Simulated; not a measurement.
# AlN: vibrational heat capacity

AlN (space group Fm3̄m, No. 225), with a = 4.004 Å. The phonons behind the curve were computed with LDA from force constants that density-functional perturbation theory gave on 4 × 4 × 4 wavevectors (a plane-wave cutoff of 1143 eV and 8 × 8 × 8 k-points).

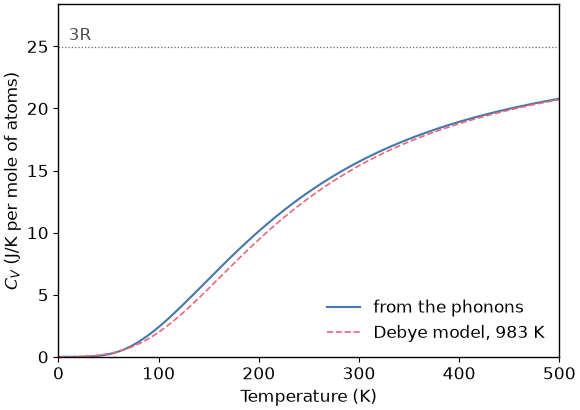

At 300 K the heat capacity is 15.7 J/K per mole of atoms, 63 % of the classical 3R = 24.9. It passes half of the classical value at 236 K. The highest phonon frequency is 899 cm⁻¹, which corresponds to 1294 K: far below that temperature the stiffest modes are hardly excited. The dashed line is a Debye model with 983 K, taken from the second moment of the spectrum. It departs most near 159 K, where it is 0.8 J/K lower than the sum over the computed modes. All of this is harmonic, at constant volume.

This is not the usual form of AlN, which has the space group P6₃mc.

Cost of the run (DFPT phonons, LDA, AlN, 2 atoms, k-mesh 8×8×8, cutoff 1142.9 eV, q-mesh 4×4×4): 2.4 min of wall time on 2 threads of Arm Neoverse N1, shared host.
